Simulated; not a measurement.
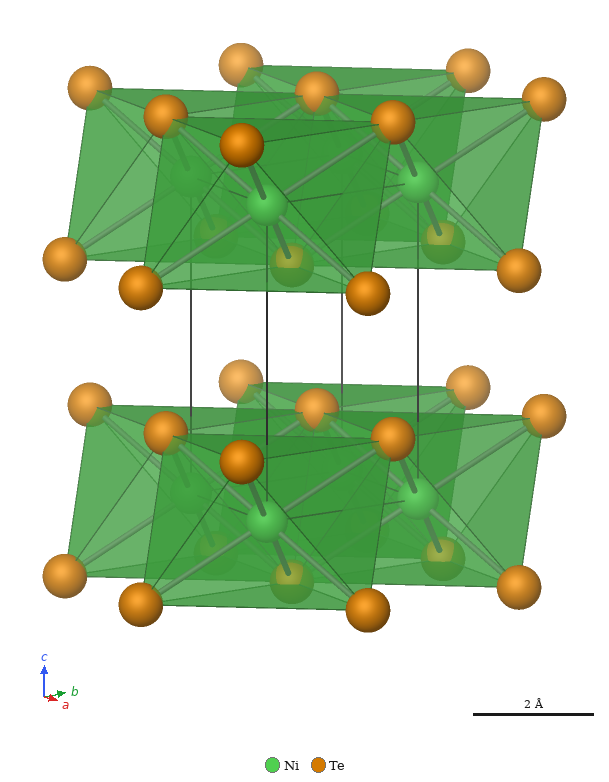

Fig. 1: The starting structure (polyhedral view of the cell of the calculation, seen slightly off an axis; polyhedra are completed across the faces of the cell). An atom can appear more than once, as a periodic image.

**Run report: NiTe2, geometry relaxation (part 1 of 3)**

- system: NiTe2 (3 atoms in the cell)
- method: DFT r2SCAN, scalar-relativistic, plane waves, PAW, spin-polarised

The structure derives from an entry of the Crystallography Open Database. It belongs to a series of runs on one base structure; here: volume 23.286 Å³/atom.

## The input
```yaml
crystal:
  lattice:
    - [3.8787567987, 0.0, 0.0]
    - [-1.9393783994, 3.3591019228, 0.0]
    - [0.0, 0.0, 5.3617265786]
  atoms:
    - { symbol: Ni, position: [0.0, 0.0, 0.0], spin: 0.19 }
    - { symbol: Te, position: [0.3333333333, 0.6666666667, 0.2432405522] }
    - { symbol: Te, position: [0.6666666667, 0.3333333333, 0.7567594478] }
basis:
  ecutwfc: 500
  ecutrho_ratio: 4
kpoints:
  mp_grid: { grid: [8, 8, 4] }
hamiltonian:
  xc: r2scan
scf:
  occupations: { method: gaussian, width: 0.05 }
output:
  forces: true
  stress: true
  eigenvalues: true
  populations: true
magnetization:
  spin_polarized: true
relax:
  f_tol: 0.01
  max_steps: 40
  cell: { stress_tol: 0.1, fix: [volume] }
```

Hardware: 4 threads of Arm Neoverse V1, 24 GiB of memory available, shared host.

Command:
```bash
dft run input.yaml --threads 4 --pin off --max-ram 8192MiB --backend cpu --events-out ev --progress --plain --runs-dir out
```

## Log
```
Engine: dft, aarch64-unknown-linux-gnu
Pseudopotentials: kind: paw
Pseudopotential: Ni, paw, valence charge 18, recommended cutoff 500 eV (meta_gga), Ni.paw
Pseudopotential: Te, paw, valence charge 16, recommended cutoff 500 eV (meta_gga), Te.paw
Functional definition: r2SCAN
  parameter k0 = 0.174
  parameter k1 = 0.065
  parameter a1 = 4.9479
  exchange = r2scan_x(k0 = k0, k1 = k1, a1 = a1)
  correlation = r2scan_c
Crystal: 3 atoms, lattice volume = 69.859 Å³
Basis set: ecut = 500 eV, 1753 PW (Γ), exchange–correlation on 120×120×160 points (64 copies of the dense FFT grid, shifted against one another)
Bands: 31, of which v1, the nominal top of the filled ones, is band 25 counted from 1 (24 counted from 0)
Symmetry: 12 space group operations
Space group: P-3m1 (ITA 164), of the structure as read, at distance tolerance 4.1e-5 Å
Magnetic group: BNS 164.85 (UNI 1315), of the structure as read, at distance tolerance 4.1e-5 Å
k-points: 35 of 256
Non-local potential: Ni, projectors of the file, l = 0: 3, l = 1: 2, l = 2: 3, l = 3: 1
Non-local potential: Te, projectors of the file, l = 0: 2, l = 1: 2, l = 2: 2, l = 3: 2
PAW form: soft (Blöchl's): semilocal exchange-correlation on the pseudo side does not see the compensation charge
PAW frozen core: Ni, regenerated for the run's functional (the file was generated under x = pbe(κ = 0.804, μ = 0.2195149727645171), c = pbe(β = 0.06672455060314922))
PAW frozen core: Te, regenerated for the run's functional (the file was generated under x = pbe(κ = 0.804, μ = 0.2195149727645171), c = pbe(β = 0.06672455060314922))
PAW one-centre angular grid: Ni, 590 points (default); XC on 160 Gauss nodes
PAW one-centre angular grid: Te, 590 points (default); XC on 160 Gauss nodes
Initial density: superposition of atomic densities (chi_scale 0.1, normalization cell)
Starting moments: Σ|m| = 0.19 μB on 1 of 3 sites
Initial wavefunctions: pseudopotential atomic-orbital guess
Functional: x = r2scan, c = r2scan; τ floored in thin density (d = 2e-4 eV/Å³)
SCF iter   1: F=—  HF=-19833.608993 eV  |F-HF|=—  |Δ(HF+E_count)|=         —  Δρ=2.91e-2 (↑2.48e-2 ↓2.91e-2)  dr2=2.50e0  dr2_τ=1.11e-2  dr2_m=3.77e-3  M=0.113 μB ∫|m|=0.165 μB  β_m=0.74  ethr=3.10e-3  ⟨swp⟩=6.9  Hψ=9128  notcnv=0
Mixer restart at iter 1: flushing history
preconditioner: auto → Kerker (q_TF=auto, 2.580 Å⁻¹)  [metal: Δε(μ)=0.028 eV  Ē_g=9.138 eV  σ=0.050 eV  W_gap=0.30  n_scr=22 (ndim 8)  ℏωp=20.8 eV  f_vac=0.007  D(μ)=1.81/eV (n_scr^D=8)]
spin=Collinear: Kerker preconditioning applied to the charge; magnetization (m = ρ↑ − ρ↓) channel mixes plain (no charge-response kernel on spin).
SCF iter   2: F=—  HF=-19834.769983 eV  |F-HF|=—  |Δ(HF+E_count)|=    1.16e0  Δρ=1.76e-2 (↑1.63e-2 ↓1.76e-2)  dr2=1.26e0  dr2_τ=1.95e-3  dr2_m=3.54e-4  M=0.118 μB ∫|m|=0.173 μB  β_m=0.30  ethr=3.10e-3  ⟨swp⟩=2.1  Hψ=3201  notcnv=0  defer=110  κ⁻¹=1.0e0(r=1)
SCF iter   3: F=—  HF=-19835.664832 eV  |F-HF|=—  |Δ(HF+E_count)|=   8.95e-1  Δρ=9.18e-3 (↑9.18e-3 ↓7.70e-3)  dr2=5.68e-1  dr2_τ=4.72e-4  dr2_m=1.06e-3  M=0.110 μB ∫|m|=0.178 μB  β_m=0.30  ethr=2.53e-3  ⟨swp⟩=3.0  Hψ=3117  notcnv=0  defer=110  κ⁻¹=7.6e-2(r=2)
SCF iter   4: F=—  HF=-19834.954784 eV  |F-HF|=—  |Δ(HF+E_count)|=   7.10e-1  Δρ=1.34e-2 (↑8.86e-3 ↓1.34e-2)  dr2=1.03e-1  dr2_τ=1.19e-3  dr2_m=6.77e-3  M=0.113 μB ∫|m|=0.189 μB  β_m=0.33  ethr=1.14e-3  ⟨swp⟩=3.0  Hψ=3820  notcnv=0  defer=117  κ⁻¹=7.9e-3(r=3)
SCF iter   5: F=—  HF=-19835.451262 eV  |F-HF|=—  |Δ(HF+E_count)|=         —  Δρ=6.49e-3 (↑4.11e-3 ↓6.49e-3)  dr2=4.56e-2  dr2_τ=5.82e-4  dr2_m=1.38e-3  M=0.139 μB ∫|m|=0.192 μB  β_m=0.44  ethr=2.06e-4  ⟨swp⟩=3.0  Hψ=4877  notcnv=0  defer=117
Mixer restart at iter 5: flushing history
SCF iter   6: F=—  HF=-19835.520803 eV  |F-HF|=—  |Δ(HF+E_count)|=   6.95e-2  Δρ=6.37e-3 (↑4.45e-3 ↓6.37e-3)  dr2=5.79e-2  dr2_τ=1.87e-4  dr2_m=7.76e-4  M=0.147 μB ∫|m|=0.196 μB  β_m=0.30  ethr=9.12e-5  ⟨swp⟩=2.0  Hψ=2469  notcnv=0  defer=117  κ⁻¹=1.0e0(r=1)
SCF iter   7: F=—  HF=-19835.448743 eV  |F-HF|=—  |Δ(HF+E_count)|=   7.21e-2  Δρ=8.49e-3 (↑5.46e-3 ↓8.49e-3)  dr2=8.41e-2  dr2_τ=2.85e-4  dr2_m=2.01e-3  M=0.142 μB ∫|m|=0.196 μB  β_m=1.00  ethr=9.12e-5  ⟨swp⟩=2.0  Hψ=2744  notcnv=0  defer=117  κ⁻¹=6.7e-1(r=2)
SCF iter   8: F=—  HF=-19835.608599 eV  |F-HF|=—  |Δ(HF+E_count)|=   1.60e-1  Δρ=2.64e-3 (↑1.78e-3 ↓2.64e-3)  dr2=1.55e-2  dr2_τ=1.37e-5  dr2_m=1.47e-4  M=0.158 μB ∫|m|=0.200 μB  β_m=1.00  ethr=9.12e-5  ⟨swp⟩=2.6  Hψ=4239  notcnv=0  defer=117  κ⁻¹=1.5e-3(r=3)
SCF iter   9: F=—  HF=-19835.616503 eV  |F-HF|=—  |Δ(HF+E_count)|=   7.90e-3  Δρ=6.87e-4 (↑4.78e-4 ↓6.87e-4)  dr2=1.11e-3  dr2_τ=2.77e-6  dr2_m=6.93e-5  M=0.164 μB ∫|m|=0.210 μB  β_m=1.00  ethr=3.10e-5  ⟨swp⟩=2.0  Hψ=3292  notcnv=0  defer=115  κ⁻¹=6.7e-4(r=4)
SCF iter  10: F=—  HF=-19835.616004 eV  |F-HF|=—  |Δ(HF+E_count)|=   4.99e-4  Δρ=1.16e-3 (↑1.16e-3 ↓1.14e-3)  dr2=2.47e-3  dr2_τ=2.08e-6  dr2_m=4.94e-7  M=0.171 μB ∫|m|=0.223 μB  β_m=1.00  ethr=2.22e-6  ⟨swp⟩=2.2  Hψ=3823  notcnv=0  defer=115  κ⁻¹=9.8e-5(r=5)
SCF iter  11: F=—  HF=-19835.616817 eV  |F-HF|=—  |Δ(HF+E_count)|=   8.14e-4  Δρ=2.83e-4 (↑2.83e-4 ↓2.05e-4)  dr2=1.55e-4  dr2_τ=2.64e-7  dr2_m=1.24e-6  M=0.174 μB ∫|m|=0.229 μB  β_m=1.00  ethr=2.22e-6  ⟨swp⟩=2.0  Hψ=2819  notcnv=0  defer=115  κ⁻¹=8.9e-5(r=6)
SCF iter  12: F=—  HF=-19835.616910 eV  |F-HF|=—  |Δ(HF+E_count)|=   9.29e-5  Δρ=1.25e-4 (↑1.25e-4 ↓1.05e-4)  dr2=1.61e-5  dr2_τ=2.03e-7  dr2_m=1.98e-6  M=0.177 μB ∫|m|=0.235 μB  β_m=1.00  ethr=3.10e-7  ⟨swp⟩=2.1  Hψ=2763  notcnv=0  defer=115  κ⁻¹=3.1e-5(r=7)
SCF iter  13: F=—  HF=-19835.617028 eV  |F-HF|=—  |Δ(HF+E_count)|=   1.18e-4  Δρ=3.13e-4 (↑1.75e-4 ↓3.13e-4)  dr2=8.93e-5  dr2_τ=1.59e-7  dr2_m=3.49e-6  M=0.180 μB ∫|m|=0.239 μB  β_m=1.00  ethr=3.21e-8  ⟨swp⟩=2.4  Hψ=3997  notcnv=0  defer=115  κ⁻¹=6.7e-6(r=8)
SCF iter  14: F=—  HF=-19835.617030 eV  |F-HF|=—  |Δ(HF+E_count)|=   2.07e-6  Δρ=9.92e-5 (↑1.60e-5 ↓9.92e-5)  dr2=5.71e-6  dr2_τ=1.71e-8  dr2_m=1.50e-6  M=0.182 μB ∫|m|=0.242 μB  β_m=1.00  ethr=3.21e-8  ⟨swp⟩=2.0  Hψ=3389  notcnv=0  defer=115  κ⁻¹=1.1e-6(r=8)
SCF iter  15: F=—  HF=-19835.617032 eV  |F-HF|=—  |Δ(HF+E_count)|=   2.04e-6  Δρ=3.91e-5 (↑3.91e-5 ↓1.52e-5)  dr2=9.84e-7  dr2_τ=3.55e-9  dr2_m=2.30e-7  M=0.183 μB ∫|m|=0.245 μB  β_m=1.00  ethr=1.14e-8  ⟨swp⟩=2.0  Hψ=2744  notcnv=0  defer=115  κ⁻¹=6.4e-7(r=8)
SCF iter  16: F=—  HF=-19835.617038 eV  |F-HF|=—  |Δ(HF+E_count)|=   6.24e-6  Δρ=4.27e-5 (↑1.08e-5 ↓4.27e-5)  dr2=1.26e-6  dr2_τ=6.33e-9  dr2_m=3.53e-7  M=0.184 μB ∫|m|=0.246 μB  β_m=1.00  ethr=1.97e-9  ⟨swp⟩=2.1  Hψ=3923  notcnv=0  defer=115  κ⁻¹=1.8e-6(r=8)
SCF iter  17: F=—  HF=-19835.617040 eV  |F-HF|=—  |Δ(HF+E_count)|=   1.91e-6  Δρ=3.82e-5 (↑1.12e-5 ↓3.82e-5)  dr2=1.43e-6  dr2_τ=3.01e-9  dr2_m=1.24e-7  M=0.184 μB ∫|m|=0.248 μB  β_m=1.00  ethr=1.97e-9  ⟨swp⟩=2.0  Hψ=3878  notcnv=0  defer=115  κ⁻¹=3.5e-7(r=8)
SCF iter  18: F=—  HF=-19835.617041 eV  |F-HF|=—  |Δ(HF+E_count)|=   1.05e-6  Δρ=3.92e-5 (↑1.23e-5 ↓3.92e-5)  dr2=1.34e-6  dr2_τ=1.32e-9  dr2_m=1.22e-7  M=0.185 μB ∫|m|=0.248 μB  β_m=1.00  ethr=1.97e-9  ⟨swp⟩=2.0  Hψ=3090  notcnv=0  defer=115  κ⁻¹=1.3e-6(r=8)
SCF iter  19: F=—  HF=-19835.617042 eV  |F-HF|=—  |Δ(HF+E_count)|=   3.93e-7  Δρ=4.22e-5 (↑1.79e-5 ↓4.22e-5)  dr2=1.88e-6  dr2_τ=2.10e-9  dr2_m=9.81e-8  M=0.185 μB ∫|m|=0.249 μB  β_m=1.00  ethr=1.97e-9  ⟨swp⟩=1.0  Hψ=2172  notcnv=0  defer=115  κ⁻¹=3.2e-6(r=8)
SCF iter  20: F=—  HF=-19835.617043 eV  |F-HF|=—  |Δ(HF+E_count)|=   1.40e-6  Δρ=8.04e-6 (↑3.53e-6 ↓8.04e-6)  dr2=1.64e-8  dr2_τ=1.60e-10  dr2_m=1.54e-8  M=0.185 μB ∫|m|=0.250 μB  β_m=1.00  ethr=1.97e-9  ⟨swp⟩=2.0  Hψ=3392  notcnv=0  defer=115  κ⁻¹=1.6e-6(r=8)
SCF iter  21: F=—  HF=-19835.617043 eV  |F-HF|=—  |Δ(HF+E_count)|=   3.71e-8  Δρ=1.99e-6 (↑1.99e-6 ↓1.96e-6)  dr2=2.76e-9  dr2_τ=5.46e-11  dr2_m=3.94e-10  M=0.186 μB ∫|m|=0.250 μB  β_m=1.00  ethr=3.27e-11  ⟨swp⟩=2.8  Hψ=4207  notcnv=0  defer=115  κ⁻¹=1.1e-5(r=8)
SCF iter  22: F=—  HF=-19835.617043 eV  |F-HF|=—  |Δ(HF+E_count)|=   2.59e-8  Δρ=1.60e-6 (↑1.60e-6 ↓7.58e-7)  dr2=2.31e-9  dr2_τ=1.13e-11  dr2_m=3.76e-10  M=0.186 μB ∫|m|=0.250 μB  β_m=1.00  ethr=5.52e-12  ⟨swp⟩=2.0  Hψ=3915  notcnv=0  defer=115  κ⁻¹=7.1e-6(r=8)
SCF iter  23: F=—  HF=-19835.617043 eV  |F-HF|=—  |Δ(HF+E_count)|=   4.72e-8  Δρ=3.78e-6 (↑3.78e-6 ↓3.03e-6)  dr2=2.64e-8  dr2_τ=2.61e-11  dr2_m=1.03e-10  M=0.186 μB ∫|m|=0.250 μB  β_m=1.00  ethr=4.63e-12  ⟨swp⟩=2.0  Hψ=3920  notcnv=0  defer=115  κ⁻¹=1.0e-5(r=8)
SCF iter  24: F=-19835.617043 eV  HF=-19835.617043 eV  |F-HF|=2.84e-9  |Δ(HF+E_count)|=   1.17e-8  Δρ=2.07e-6 (↑1.39e-6 ↓2.07e-6)  dr2=6.64e-9  dr2_τ=6.03e-12  dr2_m=8.45e-11  M=0.186 μB ∫|m|=0.251 μB  ethr=4.63e-12  ⟨swp⟩=8.4  Hψ=8842  notcnv=0
SCF 1 converged in 24 iterations: F = -19835.617043 eV  dr2 = 6.64e-9
  greatest PAW one-centre occupation: 1.001 electrons in one spin orbital (limit 2), on the Ni atom at site 0 (counted from 0), in its partial waves of l = 1
relax step   1: F+E_penalty+E_count = -19835.61704303 eV  Δ(F+E_penalty+E_count) = +0.000e0 eV  max|allowed force component| = 1.019e-1 eV/Å  Δτ_max = 0.0000 Å  P = -0.531 GPa  Ω = 69.859 Å³  fix = [volume]  reactions: volume -0.531 GPa  (24 SCF iters, dr2 threshold 1.00e-7 eV, accepted)
Basis set: ecut = 500 eV, 1729 PW (Γ), exchange–correlation on 120×120×160 points (64 copies of the dense FFT grid, shifted against one another)
Initial density: handed on by an earlier stage of this run
Starting moments: Σ|m| = 0.19 μB on 1 of 3 sites; this step starts from the density that it was given
Initial wavefunctions: those handed on with the density
iter 1 solved again at ethr=3.62e-6 eV; its pass at ethr=3.10e-3 eV (dr2=1.81e-3 eV) is discarded
```
